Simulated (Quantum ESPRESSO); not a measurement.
# Vibrational modes of CaSi₂

CaSi₂ (space group R3̄m, No. 166). Drawn are three of the zone-centre modes. The arrows give direction and relative size of each atom's displacement. Modes computed with LDA in Quantum ESPRESSO by linear response (a plane-wave cutoff of 980 eV and 12 × 12 × 12 k-points), at the computed lattice constants.

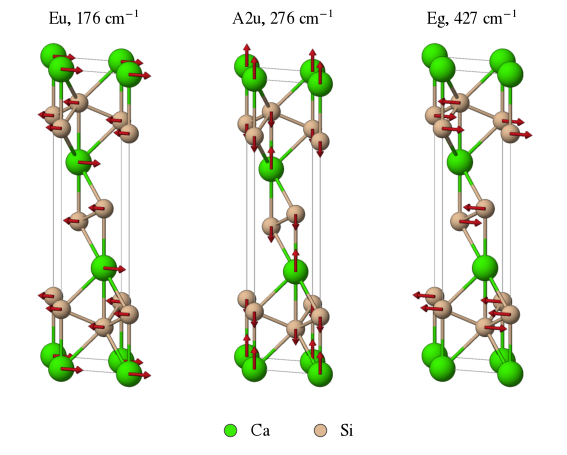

- The Eu mode at 176 cm⁻¹ is twofold, so the motion can also point elsewhere; in it Ca has 58 % of the kinetic energy.
- The A2u mode at 276 cm⁻¹: Ca has 58 % of the kinetic energy.
- The Eg mode at 427 cm⁻¹ is twofold, so the motion can also point elsewhere; in it only Si atoms move.

Measured cost of this study's runs, whether or not they are used above (LDA, CaSi2, 3 atoms, k-mesh 12×12×12, cutoff 72 Ry), all on 4 MPI ranks of Intel Xeon Platinum 8375C at 2.90GHz (Ice Lake), shared host:

| program | run | wall time |
| --- | --- | --- |
| Quantum ESPRESSO's pw.x | SCF | 1.8 min |
| Quantum ESPRESSO's ph.x | phonons by linear response | 31 min |

Each time is that of one step. Some steps read the files of earlier runs, which need not all be listed here.

[This study's Quantum ESPRESSO runs used version 7.5.]
